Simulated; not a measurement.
# CuF2: which magnetic order is lowest

Wanted: the moments of CuF2 and the energy of each order that was tried.

Method: PBE with U = 6 eV on Cu d; plane-wave spin-polarised DFT, collinear, default PAW files, self-consistent single point.

## 1. Set-up

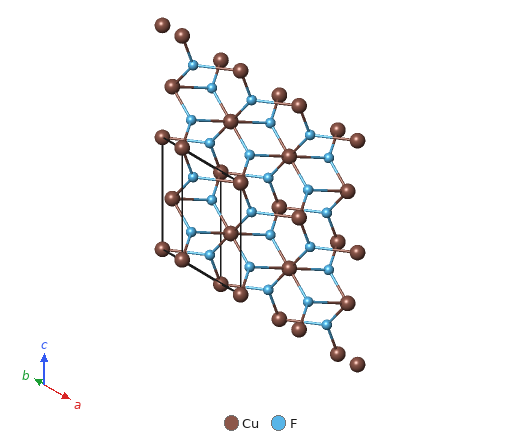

The cell as given, slightly off an axis (copper brown, fluorine blue). 3×1×2 cells are drawn. Bonds to atoms that aren't drawn are left out. Some periodic images of atoms are drawn too.

## 2. Order 1, typed as ferro ++

The first start has every moment pointing the same way.

File input.yaml:

```yaml
crystal:
  lattice:
    - [3.32, 0.0, 0.0]
    - [0.0, 4.54, 0.0]
    - [-2.7868682953, 0.0, 4.5589330534]
  atoms:
    - { symbol: Cu, position: [0.0, 0.0, 0.0], spin: 1.0 }
    - { symbol: Cu, position: [0.0, 0.5, 0.5], spin: 1.0 }
    - { symbol: F, position: [0.256, 0.3, 0.3] }
    - { symbol: F, position: [0.744, 0.8, 0.2] }
    - { symbol: F, position: [0.744, 0.7, 0.7] }
    - { symbol: F, position: [0.256, 0.2, 0.8] }
magnetization:
  spin_polarized: true
kpoints:
  mp_grid: { grid: [8, 6, 6] }
hamiltonian:
  xc: pbe
  hubbard: { sites: [{ species: Cu, l: d, u_eff: 6.0 }] }
scf:
  occupations: { method: fermi_dirac, width: 0.02 }
checkpoint:
  write: ground.run
  compress: false
  write_wavefunctions: false
  write_every: 100000
```

On the command line:

```bash
> dft run input.yaml --threads 4 --pin off --max-ram 8192MiB --backend cpu --events-out ev --progress --plain --runs-dir out
```

Numbers of over 12 decimals in the logs are rounded to 6 here.

Log:

```text
Cu: projections on atomic orbitals take those of the free atom [Ne] 3s2 3p6 3d10 4s1, of charge +0.00 (hamiltonian.pseudopotentials.projection_atoms); the dataset's partial waves leave at most 2.0e-6 of an orbital's norm unspanned inside its sphere
F: projections on atomic orbitals take those of the free atom [He] 2s2 2p5, of charge +0.00 (hamiltonian.pseudopotentials.projection_atoms); the dataset's partial waves leave at most 1.6e-8 of an orbital's norm unspanned inside its sphere
Engine: dft, x86_64-unknown-linux-gnu
Pseudopotentials: kind: paw
Pseudopotential: Cu, paw, valence charge 19, recommended cutoff 420 eV (normal), Cu.paw
Pseudopotential: F, paw, valence charge 7, recommended cutoff 420 eV (normal), F.paw
Functional definition: PBE
  parameter kappa = 0.804
  parameter beta = 0.066725
  exchange = pbe_x(kappa = kappa, mu = beta*pi^2/3)
  correlation = pbe_c(beta = beta)
Crystal: 6 atoms, lattice volume = 68.716 Å³
Basis set: ecut = 420 eV, 1353 PW (Γ)
Bands: 41, of which v1, the nominal top of the filled ones, is band 33 counted from 1 (32 counted from 0)
Symmetry: 4 space group operations
Space group: P21/c (ITA 14), of the structure as read, at distance tolerance 4.1e-5 Å
Magnetic group: BNS 14.75 (UNI 82), of the structure as read, at distance tolerance 4.1e-5 Å
k-points: 104 of 288
Non-local potential: Cu, projectors of the file, l = 0: 3, l = 1: 2, l = 2: 3, l = 3: 1
Non-local potential: F, projectors of the file, l = 0: 2, l = 1: 2, l = 2: 1
PAW form: soft (Blöchl's): semilocal exchange-correlation on the pseudo side does not see the compensation charge
PAW one-centre angular grid: Cu, 590 points (default); XC on 64 Gauss nodes
PAW one-centre angular grid: F, 110 points (default); XC on 64 Gauss nodes
Initial density: superposition of atomic densities (chi_scale 0.1, normalization cell, long waves kept (reshape's long-wave potential 0.01 eV rms))
Starting moments: Σ|m| = 2 μB on 2 of 6 sites
Initial wavefunctions: pseudopotential atomic-orbital guess
Functional: x = pbe(κ = 0.804, μ = 0.219515), c = pbe(β = 0.066725)
SCF iter   1: F=—  HF=-16487.294927 eV  |F-HF|=—  |Δ(HF+E_count)|=         —  Δρ=2.10e-1 (↑8.08e-2 ↓2.10e-1)  dr2=3.92e1  dr2_m=4.13e0  M=0.354 μB ∫|m|=0.371 μB  β_m=0.30  ethr=3.10e-3  ⟨swp⟩=6.0  Hψ=32540  notcnv=0
preconditioner: auto → Kerker (q_TF=auto, 2.710 Å⁻¹)  [metal: Δε(μ)=0.000 eV  Ē_g=17.433 eV  σ=0.020 eV  W_gap=0.01  n_scr=22 (ndim 8)  ℏωp=31.7 eV  f_vac=0.126  D(μ)=7.52/eV (n_scr^D=104)]
spin=Collinear: Kerker preconditioning applied to the charge; magnetization (m = ρ↑ − ρ↓) channel mixes plain (no charge-response kernel on spin).
SCF iter   2: F=—  HF=-16478.857561 eV  |F-HF|=—  |Δ(HF+E_count)|=    8.44e0  Δρ=8.32e-2 (↑3.51e-2 ↓8.32e-2)  dr2=4.80e0  dr2_m=1.33e0  M=0.622 μB ∫|m|=0.640 μB  β_m=0.30  ethr=3.10e-3  ⟨swp⟩=3.1  Hψ=19155  notcnv=0  defer=556
SCF iter   3: F=—  HF=-16477.906167 eV  |F-HF|=—  |Δ(HF+E_count)|=   9.51e-1  Δρ=3.20e-2 (↑2.95e-2 ↓3.20e-2)  dr2=6.20e-1  dr2_m=3.20e-1  M=0.903 μB ∫|m|=0.919 μB  β_m=0.30  ethr=3.10e-3  ⟨swp⟩=2.8  Hψ=14584  notcnv=0  defer=562
SCF iter   4: F=—  HF=-16478.228141 eV  |F-HF|=—  |Δ(HF+E_count)|=   3.22e-1  Δρ=1.50e-2 (↑1.45e-2 ↓1.50e-2)  dr2=1.12e-1  dr2_m=8.90e-2  M=1.323 μB ∫|m|=1.338 μB  β_m=1.00  ethr=9.39e-4  ⟨swp⟩=2.6  Hψ=18302  notcnv=0  defer=565
SCF iter   5: F=—  HF=-16478.764426 eV  |F-HF|=—  |Δ(HF+E_count)|=   5.36e-1  Δρ=3.68e-2 (↑1.29e-2 ↓3.68e-2)  dr2=4.67e-1  dr2_m=2.96e-1  M=1.818 μB ∫|m|=1.862 μB  β_m=1.00  ethr=1.70e-4  ⟨swp⟩=3.0  Hψ=16897  notcnv=0  defer=565
SCF iter   6: F=—  HF=-16479.089325 eV  |F-HF|=—  |Δ(HF+E_count)|=   3.25e-1  Δρ=2.28e-2 (↑8.67e-3 ↓2.28e-2)  dr2=3.27e-1  dr2_m=4.98e-2  M=2.000 μB ∫|m|=2.067 μB  β_m=1.00  ethr=1.70e-4  ⟨swp⟩=2.1  Hψ=15944  notcnv=0  defer=583
SCF iter   7: F=—  HF=-16479.409354 eV  |F-HF|=—  |Δ(HF+E_count)|=   3.20e-1  Δρ=9.85e-3 (↑6.54e-3 ↓9.85e-3)  dr2=8.87e-2  dr2_m=3.38e-3  M=2.000 μB ∫|m|=2.071 μB  β_m=0.30  ethr=1.70e-4  ⟨swp⟩=3.0  Hψ=16759  notcnv=0  defer=583
Mixer restart at iter 7: flushing history
spin-set hold released at iteration 7 (site moments contracting): the magnetisation degrees of freedom join the quasi-Newton model from the next iteration; the mixer history was flushed
SCF iter   8: F=—  HF=-16479.617854 eV  |F-HF|=—  |Δ(HF+E_count)|=   2.09e-1  Δρ=8.68e-3 (↑3.11e-3 ↓8.68e-3)  dr2=3.44e-2  dr2_m=9.43e-3  M=2.000 μB ∫|m|=2.084 μB  β_m=0.65  ethr=1.34e-4  ⟨swp⟩=2.5  Hψ=14760  notcnv=0  defer=607
SCF iter   9: F=—  HF=-16479.939131 eV  |F-HF|=—  |Δ(HF+E_count)|=   3.21e-1  Δρ=1.34e-2 (↑1.83e-3 ↓1.34e-2)  dr2=8.68e-2  dr2_m=3.03e-2  M=2.000 μB ∫|m|=2.093 μB  β_m=0.82  ethr=5.21e-5  ⟨swp⟩=2.1  Hψ=15657  notcnv=0  defer=607
[...]
SCF iter  14: F=—  HF=-16480.055883 eV  |F-HF|=—  |Δ(HF+E_count)|=   3.68e-5  Δρ=8.87e-5 (↑3.68e-5 ↓8.87e-5)  dr2=8.39e-6  dr2_m=8.70e-7  M=2.000 μB ∫|m|=2.084 μB  β_m=0.97  ethr=2.09e-7  ⟨swp⟩=2.1  Hψ=12686  notcnv=0  defer=628
SCF iter  15: F=—  HF=-16480.055905 eV  |F-HF|=—  |Δ(HF+E_count)|=   2.22e-5  Δρ=4.16e-5 (↑1.34e-5 ↓4.16e-5)  dr2=7.99e-7  dr2_m=2.17e-7  M=2.000 μB ∫|m|=2.084 μB  β_m=0.98  ethr=1.27e-8  ⟨swp⟩=2.0  Hψ=13635  notcnv=0  defer=628
SCF iter  16: F=—  HF=-16480.055910 eV  |F-HF|=—  |Δ(HF+E_count)|=   5.45e-6  Δρ=3.22e-5 (↑1.62e-5 ↓3.22e-5)  dr2=1.16e-6  dr2_m=7.21e-8  M=2.000 μB ∫|m|=2.084 μB  β_m=0.99  ethr=1.21e-9  ⟨swp⟩=2.0  Hψ=14764  notcnv=0  defer=628
SCF iter  17: F=—  HF=-16480.055911 eV  |F-HF|=—  |Δ(HF+E_count)|=   1.24e-6  Δρ=1.58e-5 (↑8.34e-6 ↓1.58e-5)  dr2=2.85e-7  dr2_m=1.53e-8  M=2.000 μB ∫|m|=2.084 μB  β_m=1.00  ethr=1.21e-9  ⟨swp⟩=2.0  Hψ=14556  notcnv=0  defer=628
SCF iter  18: F=-16480.055912 eV  HF=-16480.055912 eV  |F-HF|=2.99e-8  |Δ(HF+E_count)|=   3.13e-7  Δρ=5.55e-6 (↑3.13e-6 ↓5.55e-6)  dr2=2.76e-8  dr2_m=3.29e-9  M=2.000 μB ∫|m|=2.084 μB  ethr=1.52e-10  ⟨swp⟩=3.0  Hψ=22357  notcnv=0
SCF 1 converged in 18 iterations: F = -16480.055912 eV  dr2 = 2.76e-8
  greatest PAW one-centre occupation: 1.000 electrons in one spin orbital (limit 2), on the Cu atom at site 1 (counted from 0), in its partial waves of l = 0
Symmetry: 2 space group operations
k-points: 148 of 288
Initial density: read from a saved state, or passed on in memory by an earlier SCF of this step, an earlier step, the calling program or the single point that the run made first
Starting moments: Σ|m| = 2 μB on 2 of 6 sites; this step starts from the density that it was given
Initial wavefunctions: those read from a saved state, or passed on in memory by an earlier step or the calling program
iter 1 solved again at ethr=4.19e-11 eV; its pass at ethr=1.52e-6 eV (dr2=2.76e-8 eV) is discarded
SCF iter   1: F=—  HF=-16480.055912 eV  |F-HF|=—  |Δ(HF+E_count)|=         —  Δρ=5.56e-6 (↑3.12e-6 ↓5.56e-6)  dr2=2.77e-8  dr2_m=3.28e-9  M=2.000 μB ∫|m|=2.084 μB  ethr=4.19e-11  ⟨swp⟩=1.0  Hψ=56275  notcnv=0
preconditioner: auto → Resta (q_TF=auto, 2.710 Å⁻¹)  ε∞=4.5  [insulator: Δε(μ)=2.320 eV  Ē_g=16.843 eV  σ=0.020 eV  W_gap=1.00  n_scr=22 (ndim 8)  ℏωp=31.7 eV  f_vac=0.176  D(μ)=0.00/eV (n_scr^D=0)  ε∞_Penn≈4.5]
spin=Collinear: Resta preconditioning applied to the charge; magnetization (m = ρ↑ − ρ↓) channel mixes plain (no charge-response kernel on spin).
SCF iter   2: F=—  HF=-16480.044964 eV  |F-HF|=—  |Δ(HF+E_count)|=   1.09e-2  Δρ=3.40e-3 (↑1.91e-3 ↓3.40e-3)  dr2=1.16e-2  dr2_m=7.18e-4  M=2.000 μB ∫|m|=2.081 μB  ethr=1.52e-6  ⟨swp⟩=1.6  Hψ=48976  notcnv=0
SCF iter   3: F=—  HF=-16480.055937 eV  |F-HF|=—  |Δ(HF+E_count)|=   1.10e-2  Δρ=8.52e-4 (↑4.52e-4 ↓8.52e-4)  dr2=6.31e-4  dr2_m=4.08e-5  M=2.000 μB ∫|m|=2.085 μB  ethr=1.52e-6  ⟨swp⟩=1.1  Hψ=36337  notcnv=0
SCF iter   4: F=—  HF=-16480.055908 eV  |F-HF|=—  |Δ(HF+E_count)|=   2.85e-5  Δρ=1.27e-4 (↑5.02e-5 ↓1.27e-4)  dr2=1.50e-5  dr2_m=1.22e-6  M=2.000 μB ∫|m|=2.084 μB  ethr=1.52e-6  ⟨swp⟩=1.0  Hψ=25898  notcnv=0
an SCF along what the orbitals of the run's state read of its open shells (or to have them read: on a GPU, or by another smearing), with 2 of the crystal's symmetry operations given up (148 k-points in place of 104), reached no lower state that the run goes on to. This is no proof of a minimum
SCF converged after 18 iterations
Magnetization: 2.0000 μB (34.0000 up, 32.0000 down)
Absolute magnetization: 2.0489 μB (∫|ρ↑−ρ↓|, with the PAW one-centre terms)
Spin contamination: 0.0009 ħ² per cell (⟨S²⟩ above its minimum at these occupations)
Per-site moments (μB) at R_I (Å): [(0.797470, 0.786599), (0.797470, 0.786599), (0.087191, 0.786599), (0.087191, 0.786599), (0.087191, 0.786599), (0.087191, 0.786599)]
Free energy (F): -16480.055912 eV
Harris-Foulkes:  -16480.055912 eV  (|F-HF|=2.99e-8)
Internal energy: -16480.055912 eV  (E = F + TS)
E sigma→0 (E₀):  -16480.055912 eV
Fermi energy:    6.028681 eV
--- Per-component energies (eV) ---
  E_band       = -1252.925255
  E_kinetic    = 1413.575594
  E_local      = -12611.413693  (includes V_loc(G=0)·N_el)
  E_nonlocal   = 1071.484427
  E_hartree    = 5355.113360
  E_xc         = -493.079504
  E_vxc        = -633.208726  (∫ρ·V_xc dr)
  E_hubbard    = 1.281061  (on-site DFT+U / exact-exchange correction)
  E_vhub       = -52.454860  (the Hubbard potential's part of the band-sum identity)
  E_paw        = -4120.182506  (= ΣΔE_a)
  E_vpaw       = -1151.138183  (= ΣTr[D̂ρ^β])
  E_aug_tail   = 0.008900  (compensation charges beyond the density's cutoff)
  E_ewald      = -7096.843550
  E_smearing   = -0.000000  (= −TS)
  E_closure    = 0.000000  (closes the sum)
  Σ components = -16480.055912   (vs F -16480.055912, Δ=0.00e0)
Occupation matrices written to <dir>
```

Wall time 34 s (4 threads of Intel Xeon Platinum 8488C (Sapphire Rapids), shared host); peak memory 2.4 GiB; 2.2 min of CPU time.

Reading the cycles: dr2 is the Hartree energy of the density residual (eV), the measure of convergence; HF is the Harris–Foulkes estimate of the energy, which meets the free energy F at convergence.

Site moment by atom:

| atom | site moment (μB) |
| --- | --- |
| Cu1 | 0.797 |
| Cu2 | 0.797 |
| F3 | 0.087 |
| F4 | 0.087 |
| F5 | 0.087 |
| F6 | 0.087 |

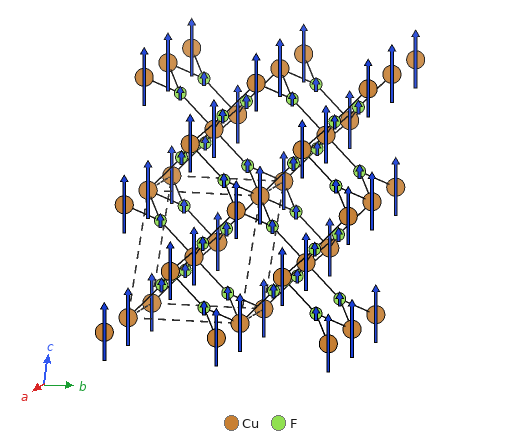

Site moment as arrows, the longest 0.797 μB. Up and down stand for the sign. Arrows give size and sign along the axis of quantisation, drawn up and down the page. Each arrow also spans its atom, so small moments look longer than they are. Bonds to atoms that aren't drawn are left out. 2×2×2 cells are drawn. Some periodic images of atoms are drawn too.

The run ends ferromagnetic, with moments up to 0.797 μB.

## 3. Start 2: antiferro q=(0,1/2,1/2) +−+−

Wavevectors q are in fractions of the reciprocal vectors of the first cell as typed.

Now an order with opposed moments, at the same cutoff and smearing.

The shells start from the occupation matrices of the lowest run so far, in the hope that the orders share one orbital state.

The cell is doubled to 12 atoms to hold this order.

File input.yaml:

```yaml
crystal:
  lattice:
    - [3.32, 0.0, 0.0]
    - [0.0, 9.08, 0.0]
    - [-2.7868682953, 4.54, 4.5589330534]
  atoms:
    - { symbol: Cu, position: [0.0, 0.0, 0.0], spin: 1.0 }
    - { symbol: Cu, position: [0.0, 0.5, 0.0], spin: -1.0 }
    - { symbol: Cu, position: [0.0, 0.0, 0.5], spin: 1.0 }
    - { symbol: Cu, position: [0.0, 0.5, 0.5], spin: -1.0 }
    - { symbol: F, position: [0.256, 0.0, 0.3] }
    - { symbol: F, position: [0.256, 0.5, 0.3] }
    - { symbol: F, position: [0.744, 0.3, 0.2] }
    - { symbol: F, position: [0.744, 0.8, 0.2] }
    - { symbol: F, position: [0.744, 0.0, 0.7] }
    - { symbol: F, position: [0.744, 0.5, 0.7] }
    - { symbol: F, position: [0.256, 0.7, 0.8] }
    - { symbol: F, position: [0.256, 0.2, 0.8] }
magnetization:
  spin_polarized: true
kpoints:
  mp_grid: { grid: [8, 3, 6] }
hamiltonian:
  xc: pbe
  hubbard:
    occupation_matrices:
      a0_more:
        matrix:
          - [0.9961, -0.0002, 0.0009, -0.0001, 0.0005]
          - [-0.0002, 0.9941, 0.0003, -0.0005, -0.0024]
          - [0.0009, 0.0003, 0.9939, -0.0015, 0.0005]
          - [-0.0001, -0.0005, -0.0015, 0.9962, 0.0]
          - [0.0005, -0.0024, 0.0005, 0.0, 0.9941]
      a0_less:
        matrix:
          - [0.9573, 0.0618, 0.1282, 0.0674, 0.0672]
          - [0.0618, 0.8957, -0.2005, -0.1066, -0.1084]
          - [0.1282, -0.2005, 0.5807, -0.219, -0.2154]
          - [0.0674, -0.1066, -0.219, 0.8816, -0.1139]
          - [0.0672, -0.1084, -0.2154, -0.1139, 0.8797]
      a1_more:
        matrix:
          - [0.9961, -0.0002, -0.0009, -0.0001, -0.0005]
          - [-0.0002, 0.9941, -0.0003, -0.0005, 0.0024]
          - [-0.0009, -0.0003, 0.9939, 0.0015, 0.0005]
          - [-0.0001, -0.0005, 0.0015, 0.9962, 0.0]
          - [-0.0005, 0.0024, 0.0005, 0.0, 0.9941]
      a1_less:
        matrix:
          - [0.9573, 0.0618, -0.1282, 0.0674, -0.0672]
          - [0.0618, 0.8957, 0.2005, -0.1066, 0.1084]
          - [-0.1282, 0.2005, 0.5807, 0.219, -0.2154]
          - [0.0674, -0.1066, 0.219, 0.8816, 0.1139]
          - [-0.0672, 0.1084, -0.2154, 0.1139, 0.8797]
    sites:
      - { site: 0, l: d, u_eff: 6.0, starting_ns: [{ spin: up, occupation_matrix: a0_more }, { spin: down, occupation_matrix: a0_less }] }
      - { site: 1, l: d, u_eff: 6.0, starting_ns: [{ spin: up, occupation_matrix: a0_less }, { spin: down, occupation_matrix: a0_more }] }
      - { site: 2, l: d, u_eff: 6.0, starting_ns: [{ spin: up, occupation_matrix: a1_more }, { spin: down, occupation_matrix: a1_less }] }
      - { site: 3, l: d, u_eff: 6.0, starting_ns: [{ spin: up, occupation_matrix: a1_less }, { spin: down, occupation_matrix: a1_more }] }
scf:
  occupations: { method: fermi_dirac, width: 0.02 }
  lower_state_search: "off"
checkpoint:
  write: ground.run
  compress: false
  write_wavefunctions: false
  write_every: 100000
output:
  write_density: true
  write_potential: true
  elf: true
  volumetric_format: npy
```

Log:

```text
[...]
Crystal: 12 atoms, lattice volume = 137.432 Å³
Basis set: ecut = 420 eV, 2685 PW (Γ)
Bands: 82, of which v1, the nominal top of the filled ones, is band 66 counted from 1 (65 counted from 0)
Symmetry: 2 space group operations
[...]
k-points: 74 of 144
[...]
Starting moments: Σ|m| = 4 μB on 4 of 12 sites
Starting magnetic order: antiferromagnet; a translation exchanges its spin sublattices: spin-degenerate at every k-point
[...]
SCF iter   1: F=—  HF=-32969.348650 eV  |F-HF|=—  |Δ(HF+E_count)|=         —  Δρ=1.37e-1 (↑1.37e-1 ↓1.37e-1)  dr2=5.95e1  dr2_m=5.20e0  M=0.000 μB ∫|m|=2.134 μB  β_m=0.30  ethr=3.10e-3  ⟨swp⟩=6.0  Hψ=22602  notcnv=0  defer=17
[...]
SCF iter  16: F=-32960.161287 eV  HF=-32960.161287 eV  |F-HF|=5.23e-8  |Δ(HF+E_count)|=   6.77e-7  Δρ=3.25e-6 (↑3.25e-6 ↓3.25e-6)  dr2=1.70e-8  dr2_m=4.91e-9  M=0.000 μB ∫|m|=3.951 μB  ethr=7.58e-11  ⟨swp⟩=9.1  Hψ=25209  notcnv=0
SCF 1 converged in 16 iterations: F = -32960.161287 eV  dr2 = 1.70e-8
[...]
SCF converged after 16 iterations
Magnetization: 0.0000 μB (66.0000 up, 66.0000 down)
Absolute magnetization: 3.8894 μB (∫|ρ↑−ρ↓|, with the PAW one-centre terms)
[...]
Per-site moments (μB) at R_I (Å): [(0.786231, 0.786599), (-0.786231, 0.786599), (0.788578, 0.786599), (-0.788578, 0.786599), (0.083553, 0.786599), (-0.083553, 0.786599), (-0.0001777, 0.786599), (0.0001777, 0.786599), (0.083553, 0.786599), (-0.083553, 0.786599), (-0.0001777, 0.786599), (0.0001777, 0.786599)]
Free energy (F): -32960.161287 eV
[...]
Internal energy: -32960.161287 eV  (E = F + TS)
E sigma→0 (E₀):  -32960.161287 eV
Fermi energy:    6.070503 eV
[...]
--- Specified on-site occupations, and those of the state reported ---
  electrons in the specified blocks: 36.6776 specified, 36.6943 found
  site 3 (l=d) ↑: largest change of an orbital's occupation 0.0158; electrons 4.1950 specified, 4.2004 found; spectral distance 0.0046
  site 2 (l=d) ↓: largest change of an orbital's occupation 0.0158; electrons 4.1950 specified, 4.2004 found; spectral distance 0.0046
[...]
--- Band table (eV; the first three rows and the last of 148) ---
  k-point 0 ↑: bands = [... 62 lower, 4.0913, 4.2764, 4.3337, 4.5854, 7.4294, 8.0828, 9.5422, 13.4112, ... 12 higher]
  k-point 1 ↑: bands = [... 62 lower, 4.1372, 4.2554, 4.2992, 4.5444, 7.5079, 8.0680, 9.9297, 12.9670, ... 12 higher]
  k-point 2 ↑: bands = [... 62 lower, 4.1660, 4.2426, 4.2632, 4.4298, 7.6993, 8.0115, 10.9078, 12.3962, ... 12 higher]
  k-point 73 ↓: bands = [... 62 lower, 3.7413, 3.8160, 3.9275, 4.4358, 7.4661, 8.0427, 13.9628, 14.2470, ... 12 higher]
Occupation matrices written to <dir>
```

Run time: 16 s. Hardware: 4 threads; peak memory 1.5 GiB; 62 s of CPU time.

Site moment by atom:

```
atom  site moment (μB)
 Cu1             0.786
 Cu2            -0.786
 Cu3             0.789
 Cu4            -0.789
  F5             0.084
  F6            -0.084
  F7             0.000
  F8             0.000
  F9             0.084
 F10            -0.084
 F11             0.000
 F12             0.000
```

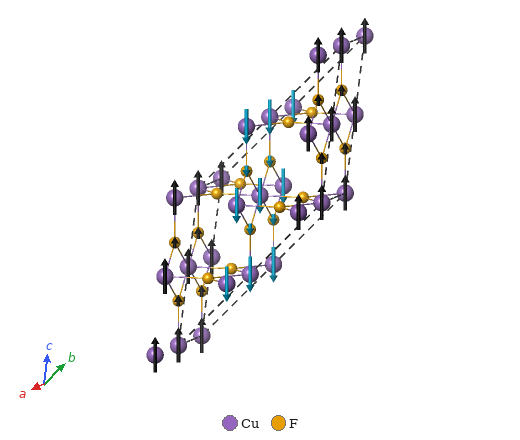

Site moment as arrows, the longest 0.789 μB. Up and down stand for the sign. Arrows give size and sign along the axis of quantisation, drawn up and down the page. Each arrow also spans its atom, so small moments look longer than they are. The two directions have two colours. Bonds to atoms that aren't drawn are left out. 2×1×1 cells are drawn. Some periodic images of atoms are drawn too.

The run ends antiferromagnetic, with moments up to 0.789 μB, 4.12 meV an atom below the first run in free energy.

(Part 1 of 3 ends here.)

[Logs and program files are shortened in this print: banners, set-up blocks, solver, clock and traceback lines can be left out without a mark of their own.]

[Logs are printed without paths, hosts, clocks, repeated set-up lines and the standing remarks that a program may print on its own settings, such as how far it seeks lower states.]

[Hosts, paths, dates, database ids (printed as entryN), source tags and the programs' standing remarks are cut or masked in the printed files.]

[Where a cell is said to come from a database of computed structures, the database is the Materials Project.]
